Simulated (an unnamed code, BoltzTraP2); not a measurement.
## BAs: band edges, effective masses and transport

How do electrons and holes move in BAs? Find the band edges, their curvature and the transport coefficients against doping.

Program: the unnamed code. Level of theory: DFT LDA, scalar-relativistic, plane waves, PAW. Results are calculated unless marked as measured.

**Measured values to reproduce.**

“Optical properties of cubic boron arsenide” (2019, arxiv:1911.04914) reports for BAs, zinc blende, by spectroscopic ellipsometry (CVT-grown opaque bulk crystals, 300 K): band gap (direct gap from square of absorption coefficient, average of two …) about 4.12 eV [Extrapolated from square of absorption coefficient from ellipsometry; average of two …].

**1. The starting structure**

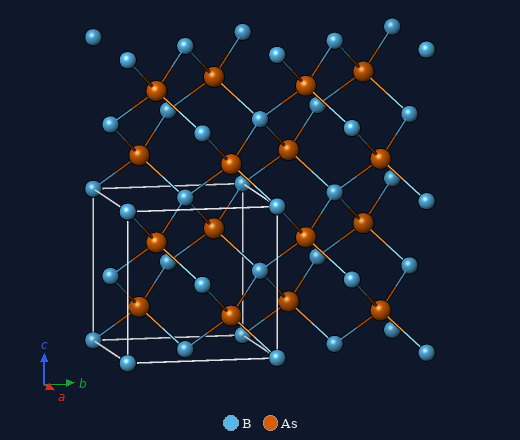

The cell as given, slightly off an axis (boron blue, arsenic orange). 1×2×2 cells are drawn. This picture shows the conventional cell, with its axes. Bonds to atoms that aren't drawn are left out. Some periodic images of atoms are drawn too.

**2. A first look on a coarse mesh**

A cheap first run: it tells metal from semiconductor and sets the mesh and the occupations of what follows.

Input file input.yaml:

```yaml
crystal:
  lattice:
    - [0.0, 2.3885, 2.3885]
    - [2.3885, 0.0, 2.3885]
    - [2.3885, 2.3885, 0.0]
  atoms:
    - { symbol: B, position: [0.0, 0.0, 0.0] }
    - { symbol: As, position: [0.75, 0.75, 0.75] }
kpoints:
  mp_grid: { grid: [6, 6, 6] }
hamiltonian:
  xc: lda
scf:
  occupations: { method: gaussian, width: 0.05 }
output:
  forces: true
  stress: true
  eigenvalues: true
```

On the command line:

```sh
$ dft run input.yaml --threads 4 --pin off --max-ram 9216MiB --backend cpu --events-out ev --progress --plain --runs-dir out
```

Numbers of over 12 decimals in the logs are rounded to 6 here.

The log of the run:

```text
Engine: dft, x86_64-unknown-linux-gnu
Pseudopotentials: kind: paw
Pseudopotential: B, paw, valence charge 3, recommended cutoff 420 eV (normal), B.paw
Pseudopotential: As, paw, valence charge 15, recommended cutoff 420 eV (normal), As.paw
Functional definition: SPW92
  exchange = slater_x
  correlation = pw_c
Crystal: 2 atoms, lattice volume = 27.252 Å³
Basis set: ecut = 420 eV, 531 PW (Γ)
Bands: 13, of which v1, the nominal top of the filled ones, is band 9 counted from 1 (8 counted from 0)
Symmetry: 24 space group operations
Space group: F-43m (ITA 216), of the structure as read, at distance tolerance 3.0e-5 Å
k-points: 16 of 216 (time reversal used)
Non-local potential: B, projectors of the file, l = 0: 2, l = 1: 2, l = 2: 1
Non-local potential: As, projectors of the file, l = 0: 2, l = 1: 2, l = 2: 3, l = 3: 1
PAW form: soft (Blöchl's): semilocal exchange-correlation on the pseudo side does not see the compensation charge
PAW frozen core: B, regenerated for the run's functional, and the local potential with it (the file was generated under x = pbe(κ = 0.804, μ = 0.219515), c = pbe(β = 0.066725))
PAW frozen core: As, regenerated for the run's functional, and the local potential with it (the file was generated under x = pbe(κ = 0.804, μ = 0.219515), c = pbe(β = 0.066725))
PAW one-centre angular grid: B, 110 points (default); XC on 64 Gauss nodes
PAW one-centre angular grid: As, 590 points (default); XC on 64 Gauss nodes
Initial density: superposition of atomic densities (neutral atoms: chi_scale 0, normalization atom), corrected by the library's trained network
Initial wavefunctions: pseudopotential atomic-orbital guess
Functional: x = slater, c = lda
SCF iter   1: F=—  HF=-4923.505003 eV  |F-HF|=—  |Δ(HF+E_count)|=         —  Δρ=7.06e-3  dr2=1.36e-2  ethr=1.77e-3  ⟨swp⟩=5.7  Hψ=1183  notcnv=0
preconditioner: auto → none  [insulator: Δε(μ)=1.226 eV  Ē_g=12.353 eV  σ=0.050 eV  W_gap=1.00  n_scr=8 (ndim 8)  ℏωp=20.1 eV  f_vac=0.001  D(μ)=0.00/eV (n_scr^D=0)  ε∞_Penn≈3.7]
SCF iter   2: F=—  HF=-4923.500691 eV  |F-HF|=—  |Δ(HF+E_count)|=   4.31e-3  Δρ=2.13e-3  dr2=7.51e-4  ethr=7.58e-5  ⟨swp⟩=2.0  Hψ=414  notcnv=0
SCF iter   3: F=—  HF=-4923.500345 eV  |F-HF|=—  |Δ(HF+E_count)|=   3.47e-4  Δρ=1.03e-3  dr2=1.23e-4  ethr=4.17e-6  ⟨swp⟩=2.0  Hψ=350  notcnv=0
SCF iter   4: F=—  HF=-4923.500319 eV  |F-HF|=—  |Δ(HF+E_count)|=   2.62e-5  Δρ=3.61e-4  dr2=1.38e-5  ethr=6.83e-7  ⟨swp⟩=1.0  Hψ=208  notcnv=0
SCF iter   5: F=—  HF=-4923.500317 eV  |F-HF|=—  |Δ(HF+E_count)|=   1.56e-6  Δρ=5.99e-5  dr2=4.02e-7  ethr=7.64e-8  ⟨swp⟩=2.0  Hψ=340  notcnv=0
SCF iter   6: F=-4923.500317 eV  HF=-4923.500317 eV  |F-HF|=2.88e-10  |Δ(HF+E_count)|=   1.28e-8  Δρ=4.95e-6  dr2=2.28e-9  ethr=5.56e-10  ⟨swp⟩=4.8  Hψ=796  notcnv=0
SCF 1 converged in 6 iterations: F = -4923.500317 eV  dr2 = 2.28e-9
  greatest PAW one-centre occupation: 0.999 electrons in one spin orbital (limit 2), on the As atom at site 1 (counted from 0), in its partial waves of l = 2
SCF converged after 6 iterations
Free energy (F): -4923.500317 eV
Harris-Foulkes:  -4923.500317 eV  (|F-HF|=2.88e-10)
Internal energy: -4923.500317 eV  (E = F + TS)
E sigma→0 (E₀):  -4923.500317 eV
Fermi energy:    11.459890 eV
--- Per-component energies (eV) ---
  E_band       = -216.122043
  E_kinetic    = 152.713924
  E_local      = -1703.193192  (includes V_loc(G=0)·N_el)
  E_nonlocal   = -652.022217
  E_hartree    = 941.560412
  E_xc         = -111.066756
  E_vxc        = -117.903470  (∫ρ·V_xc dr)
  E_paw        = -1827.838563  (= ΣΔE_a)
  E_vpaw       = 221.161842  (= ΣTr[D̂ρ^β])
  E_aug_tail   = 0.000008  (compensation charges beyond the density's cutoff)
  E_ewald      = -1725.774997
  E_core_change = 2.121064  (= ΣΔE_core)
  E_smearing   = -0.000000  (= −TS)
  E_closure    = -0.000000  (closes the sum)
  Σ components = -4923.500317   (vs F -4923.500317, Δ=0.00e0)
--- Forces (eV/Å), atoms counted from 1 ---
  atom   1  B     -0.00000000     0.00000000     0.00000000
  atom   2  As    -0.00000000     0.00000000     0.00000000
  max |Σ_I F_I| component: 6.30e-16 eV/Å
--- Stress (GPa, compression-positive) ---
       -3.895581       0.000000      -0.000000
        0.000000      -3.895581       0.000000
        0.000000       0.000000      -3.895581
  P = ⅓ Tr σ = -3.8956 GPa (-38.956 kbar)
--- Band table (eV; the first three rows and the last of 16) ---
  k-point 0: bands = [... 5 lower, -4.5470, 10.8467, 10.8467, 10.8467, 14.0971, 14.0971, 14.0971, 15.4934]
  k-point 1: bands = [... 5 lower, -4.0959, 7.8988, 10.1668, 10.1668, 14.1066, 14.9811, 14.9811, 17.4417]
  k-point 2: bands = [... 5 lower, -2.8369, 4.1309, 9.3357, 9.3357, 13.6827, 15.6504, 15.6504, 19.4008]
  k-point 15: bands = [... 5 lower, -0.3135, 2.7696, 5.6916, 5.8847, 14.6011, 14.7455, 19.4649, 19.6312]
```

It took 0.3 s on 4 threads of Intel Xeon Platinum 8488C (Sapphire Rapids), shared host; peak memory 0.33 GiB; 0.67 s of CPU time.

A gap read on the k-mesh alone can miss the band edges.

This step gave:

```
free energy                         : -4923.5003 eV
pressure                            : -3.896 GPa
energy per atom                     : -2461.7502 eV
volume per atom                     : 13.63 Å³
VBM k                               : 0, 0, 0
CBM k                               : 0, 0.3333, 0.3333
gap on the ground-state mesh        : 1.228 eV
direct gap on the ground-state mesh : 3.250 eV
```

The cell starts stretched (-3.9 GPa), and the mesh shows a gap of 1.23 eV.

**3. Run at the given cell**

The cell keeps its given size, so that the results do not carry the functional's error in volume. Symmetry or small forces leave the ions in place.

input.yaml, the sections that differ from step 2:

```yaml
kpoints:
  mp_grid: { grid: [10, 10, 10] }
scf:
  occupations: { method: gaussian, width: 0.02 }
output:
  forces: true
  stress: true
  eigenvalues: true
  populations: true
# crystal, hamiltonian: as in step 2
```

The log of the run:

```text
[...]
Crystal: 2 atoms, lattice volume = 27.252 Å³
Basis set: ecut = 420 eV, 531 PW (Γ)
Bands: 13, of which v1, the nominal top of the filled ones, is band 9 counted from 1 (8 counted from 0)
Symmetry: 24 space group operations
[...]
k-points: 47 of 1000 (time reversal used)
[...]
SCF iter   1: F=—  HF=-4923.523861 eV  |F-HF|=—  |Δ(HF+E_count)|=         —  Δρ=7.15e-3  dr2=1.40e-2  ethr=1.77e-3  ⟨swp⟩=6.0  Hψ=3360  notcnv=0
[...]
SCF iter   6: F=-4923.519197 eV  HF=-4923.519197 eV  |F-HF|=8.55e-11  |Δ(HF+E_count)|=   1.45e-8  Δρ=4.74e-6  dr2=2.15e-9  ethr=5.56e-10  ⟨swp⟩=4.1  Hψ=1931  notcnv=0
SCF 1 converged in 6 iterations: F = -4923.519197 eV  dr2 = 2.15e-9
[...]
SCF converged after 6 iterations
Free energy (F): -4923.519197 eV
[...]
Internal energy: -4923.519197 eV  (E = F + TS)
E sigma→0 (E₀):  -4923.519197 eV
Fermi energy:    11.405163 eV
[...]
--- Stress (GPa, compression-positive) ---
       -3.927545      -0.000000      -0.000000
        0.000000      -3.927545       0.000000
       -0.000000       0.000000      -3.927545
  P = ⅓ Tr σ = -3.9275 GPa (-39.275 kbar)
--- Band table (eV; the first three rows and the last of 47) ---
  k-point 0: bands = [... 5 lower, -4.5508, 10.8406, 10.8406, 10.8406, 14.0938, 14.0938, 14.0938, 15.4874]
  k-point 1: bands = [... 5 lower, -4.3873, 9.4512, 10.5398, 10.5398, 14.2244, 14.4895, 14.4895, 16.3644]
  k-point 2: bands = [... 5 lower, -3.9050, 7.0942, 9.9673, 9.9673, 14.0121, 15.2045, 15.2045, 17.9550]
  k-point 46: bands = [... 5 lower, -0.2925, 2.8551, 5.4769, 5.7304, 15.3352, 15.6152, 18.6440, 18.6775]
--- Löwdin populations: 2 sites ---
  site symbol       q [e]
     0      B      3.5644
     1     As     14.3988
  spilling = 0.002042 (of n_electrons = 18.000000)
```

It took 0.55 s on 4 threads; peak memory 0.37 GiB.

Numbers from this step:

```
free energy                         : -4923.5192 eV
pressure                            : -3.928 GPa
energy per atom                     : -2461.7596 eV
CBM k                               : 0, 0.4, 0.4
gap on the ground-state mesh        : 1.129 eV
direct gap on the ground-state mesh : 3.253 eV
```

Between step 2 and this run (k-mesh 10×10×10 and smearing width 0.02 eV) the value for the gap on the ground-state mesh moves from 1.23 eV to 1.13 eV.

**4. Bands over the whole zone**

Transport needs the bands over the whole zone. They are solved at fixed density on 24×24×24 points, with empty bands.

input.yaml, the sections that differ from step 3:

```yaml
kpoints:
  mp_grid: { grid: [10, 10, 10] }
  band_path:
    path:
      - [[0.0, 0.0, 0.0], [-0.5, -0.5, 0.0], [-0.375, -0.375, 0.25]]
      - [[-0.375, 0.0, 0.375], [0.0, 0.0, 0.0], [0.0, 0.0, 0.5], [-0.5, -0.25, 0.25], [-0.5, -0.5, 0.0]]
    npoints: 8
scf:
  occupations: { method: gaussian, width: 0.01 }
  n_extra_bands: 8
output:
  eigenvalues: true
  boltztrap: { nscf_kmesh: [24, 24, 24] }
checkpoint:
  read: start.run
  write: ck
  compress: false
  write_wavefunctions: false
  write_every: 100000
# crystal, hamiltonian: as in step 3
```

The log of the run:

```text
[...]
Crystal: 2 atoms, lattice volume = 27.252 Å³
Basis set: ecut = 420 eV, 531 PW (Γ)
Bands: 17, of which v1, the nominal top of the filled ones, is band 9 counted from 1 (8 counted from 0)
Symmetry: 24 space group operations
[...]
k-points: 47 of 1000 (time reversal used)
[...]
Stability of the state it starts from, as read at its close in the unpolarized treatment: not read negative (Ritz values of 1 − χ₀K, real part plus size of imaginary part, from 1.0 to 2.1, by its mixing steps under the symmetry group of the SCF that read it)
[...]
iter 1 solved again at ethr=1.51e-7 eV; its pass at ethr=3.10e-3 eV (dr2=2.72e-5 eV) is discarded
SCF iter   1: F=—  HF=-4923.519197 eV  |F-HF|=—  |Δ(HF+E_count)|=         —  Δρ=4.67e-6  dr2=2.10e-9  ethr=1.51e-7  ⟨swp⟩=3.0  Hψ=6369  notcnv=0
eigensolver tolerance schedule: the retry pair's looser diagonalisation over-reported the residual by 12976.42 of it (diagonalisation noise at 1.73 of the residual, at the tolerance the schedule requests for it); recorded, not acted on — ethr = c·dr2/N_el stays at c = 1.0e-1
[...]
SCF iter   2: F=-4923.519197 eV  HF=-4923.519197 eV  |F-HF|=1.30e-10  |Δ(HF+E_count)|=   1.99e-8  Δρ=2.43e-6  dr2=6.03e-10  ethr=1.17e-11  ⟨swp⟩=3.6  Hψ=2138  notcnv=0
SCF 1 converged in 2 iterations: F = -4923.519197 eV  dr2 = 6.03e-10
[...]
NSCF: frozen V_eff on 50 k-points
[...]
SCF converged after 2 iterations
Free energy (F): -4923.519197 eV
[...]
Internal energy: -4923.519197 eV  (E = F + TS)
E sigma→0 (E₀):  -4923.519197 eV
Fermi energy:    11.405250 eV
[...]
--- Band table (eV; the first three rows and the last of 47) ---
  k-point 0: bands = [... 5 lower, -4.5508, 10.8406, 10.8406, 10.8406, 14.0938, 14.0938, 14.0938, 15.4874, ... 4 higher]
  k-point 1: bands = [... 5 lower, -4.3873, 9.4512, 10.5398, 10.5398, 14.2244, 14.4895, 14.4895, 16.3644, ... 4 higher]
  k-point 2: bands = [... 5 lower, -3.9050, 7.0942, 9.9673, 9.9673, 14.0121, 15.2045, 15.2045, 17.9550, ... 4 higher]
  k-point 46: bands = [... 5 lower, -0.2925, 2.8551, 5.4768, 5.7304, 15.3352, 15.6152, 18.6440, 18.6775, ... 4 higher]
```

Wall time 2.2 s (4 threads); peak memory 0.4 GiB; 7.8 s of CPU time.

Electronic bands along the path, in eV, zero at the Fermi level of the run; v1 is the highest filled band, c1 the lowest empty one:

| point | v3 | v2 | v1 | c1 | c2 | c3 | c4 |
| --- | --- | --- | --- | --- | --- | --- | --- |
| Γ | -0.56 | -0.56 | -0.56 | 2.69 | 2.69 | 2.69 | 4.08 |
| X | -8.98 | -4.63 | -4.63 | 0.78 | 0.87 | 10.69 | 10.69 |
| U | -8.59 | -6.53 | -4.04 | 1.43 | 4.92 | 8.59 | 9.10 |
| jump to K | -8.59 | -6.53 | -4.04 | 1.43 | 4.92 | 8.59 | 9.10 |
| Γ | -0.56 | -0.56 | -0.56 | 2.69 | 2.69 | 2.69 | 4.08 |
| L | -9.31 | -2.38 | -2.38 | 2.11 | 4.20 | 4.20 | 8.15 |
| W | -8.49 | -6.06 | -5.76 | 4.63 | 5.29 | 6.14 | 6.48 |
| X | -8.98 | -4.63 | -4.63 | 0.78 | 0.87 | 10.69 | 10.69 |

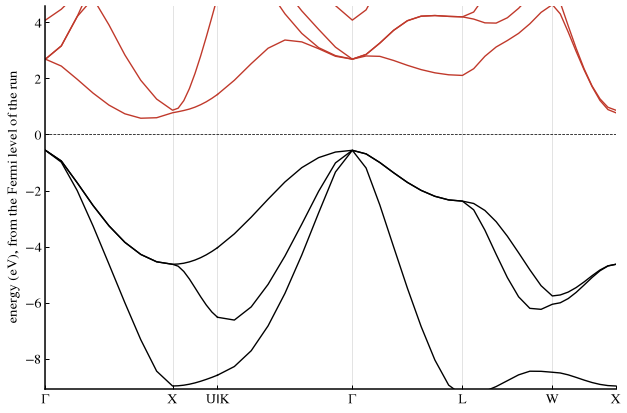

Electronic bands along the path; lines of filled and empty bands in two colours.

On this path the gap is indirect, 1.15 eV, with the valence top at Γ and the conduction bottom between Γ and X. The least direct gap is 3.25 eV.

**5. Search between mesh points**

An extremum need not lie on a mesh point. Small steps around each candidate give slope and curvature, and a Newton step moves towards the true extremum.

input.yaml, the sections that differ from step 4:

```yaml
kpoints:
  mp_grid: { grid: [10, 10, 10] }
output:
  eigenvalues: true
  eigenstates:
    kpoints:
      - [0.0, 0.416666667, 0.416666667]
      - [0.0, 0.434708863, 0.434708863]
      - [0.018042196, 0.416666667, 0.434708863]
      - [0.018042196, 0.434708863, 0.416666667]
      - [0.012757759, 0.429424426, 0.442182185]
      - [-0.012757759, 0.429424426, 0.416666667]
      - [0.012757759, 0.442182185, 0.429424426]
      - [-0.012757759, 0.416666667, 0.429424426]
      - [0.025515518, 0.429424426, 0.429424426]
      - [0.0, 0.403908908, 0.429424426]
      - [0.0, 0.398624471, 0.398624471]
      - [-0.018042196, 0.416666667, 0.398624471]
      - [-0.018042196, 0.398624471, 0.416666667]
      - [-0.012757759, 0.403908908, 0.391151149]
      - [0.012757759, 0.403908908, 0.416666667]
      - [-0.012757759, 0.391151149, 0.403908908]
      - [0.012757759, 0.416666667, 0.403908908]
      - [-0.025515518, 0.403908908, 0.403908908]
      - [0.0, 0.429424426, 0.403908908]
# crystal, hamiltonian, scf, checkpoint: as in step 4
```

The log of the run:

```text
[...]
Crystal: 2 atoms, lattice volume = 27.252 Å³
Basis set: ecut = 420 eV, 531 PW (Γ)
Bands: 17, of which v1, the nominal top of the filled ones, is band 9 counted from 1 (8 counted from 0)
Symmetry: 24 space group operations
[...]
k-points: 47 of 1000 (time reversal used)
[...]
SCF iter   2: F=-4923.519197 eV  HF=-4923.519197 eV  |F-HF|=1.30e-10  |Δ(HF+E_count)|=   1.99e-8  Δρ=2.43e-6  dr2=6.03e-10  ethr=1.17e-11  ⟨swp⟩=3.6  Hψ=2138  notcnv=0
SCF 1 converged in 2 iterations: F = -4923.519197 eV  dr2 = 6.03e-10
[...]
SCF converged after 2 iterations
Free energy (F): -4923.519197 eV
[...]
Internal energy: -4923.519197 eV  (E = F + TS)
E sigma→0 (E₀):  -4923.519197 eV
Fermi energy:    11.405250 eV
[...]
--- Band table (eV; the first three rows and the last of 47) ---
  k-point 0: bands = [... 5 lower, -4.5508, 10.8406, 10.8406, 10.8406, 14.0938, 14.0938, 14.0938, 15.4874, ... 4 higher]
  k-point 1: bands = [... 5 lower, -4.3873, 9.4512, 10.5398, 10.5398, 14.2244, 14.4895, 14.4895, 16.3644, ... 4 higher]
  k-point 2: bands = [... 5 lower, -3.9050, 7.0942, 9.9673, 9.9673, 14.0121, 15.2045, 15.2045, 17.9550, ... 4 higher]
  k-point 46: bands = [... 5 lower, -0.2925, 2.8551, 5.4768, 5.7304, 15.3352, 15.6152, 18.6440, 18.6775, ... 4 higher]
```

Run time: 0.64 s. Hardware: 4 threads; peak memory 0.36 GiB; 1.8 s of CPU time.

**6. Locating the extrema**

input.yaml, the sections that differ from step 5:

```yaml
output:
  eigenvalues: true
  eigenstates:
    kpoints:
      - [0.0, 0.401184335, 0.401184335]
      - [0.0, 0.4071984, 0.4071984]
      - [0.006014065, 0.401184335, 0.4071984]
      - [0.006014065, 0.4071984, 0.401184335]
      - [0.004252586, 0.405436921, 0.409689508]
      - [-0.004252586, 0.405436921, 0.401184335]
      - [0.004252586, 0.409689508, 0.405436921]
      - [-0.004252586, 0.401184335, 0.405436921]
      - [0.008505173, 0.405436921, 0.405436921]
      - [0.0, 0.396931749, 0.405436921]
      - [0.0, 0.39517027, 0.39517027]
      - [-0.006014065, 0.401184335, 0.39517027]
      - [-0.006014065, 0.39517027, 0.401184335]
      - [-0.004252586, 0.396931749, 0.392679162]
      - [0.004252586, 0.396931749, 0.401184335]
      - [-0.004252586, 0.392679162, 0.396931749]
      - [0.004252586, 0.401184335, 0.396931749]
      - [-0.008505173, 0.396931749, 0.396931749]
      - [0.0, 0.405436921, 0.396931749]
# crystal, kpoints, hamiltonian, scf, checkpoint: as in step 5
```

The log of the run:

```text
[...]
Crystal: 2 atoms, lattice volume = 27.252 Å³
Basis set: ecut = 420 eV, 531 PW (Γ)
Bands: 17, of which v1, the nominal top of the filled ones, is band 9 counted from 1 (8 counted from 0)
Symmetry: 24 space group operations
[...]
k-points: 47 of 1000 (time reversal used)
[...]
--- Band table (eV; the first three rows and the last of 47) ---
  k-point 0: bands = [... 5 lower, -4.5508, 10.8406, 10.8406, 10.8406, 14.0938, 14.0938, 14.0938, 15.4874, ... 4 higher]
  k-point 1: bands = [... 5 lower, -4.3873, 9.4512, 10.5398, 10.5398, 14.2244, 14.4895, 14.4895, 16.3644, ... 4 higher]
  k-point 2: bands = [... 5 lower, -3.9050, 7.0942, 9.9673, 9.9673, 14.0121, 15.2045, 15.2045, 17.9550, ... 4 higher]
  k-point 46: bands = [... 5 lower, -0.2925, 2.8551, 5.4768, 5.7304, 15.3352, 15.6152, 18.6440, 18.6775, ... 4 higher]
[key lines of the parts left out:]
SCF converged after 2 iterations
Free energy (F): -4923.519197 eV
Fermi energy:    11.405250 eV
```

It took 1.7 s on 4 threads; peak memory 0.36 GiB; 2.8 s of CPU time.

(Part 1 of 3 ends here.)

[Launcher and loader lines and one remark on files are left out of these logs.]

[Logs are printed without paths, hosts, clocks, repeated set-up lines and the standing remarks that a program may print on its own settings, such as how far it seeks lower states.]

[Hosts, paths, dates, database ids (printed as entryN), source tags and the programs' standing remarks are cut or masked in the printed files.]
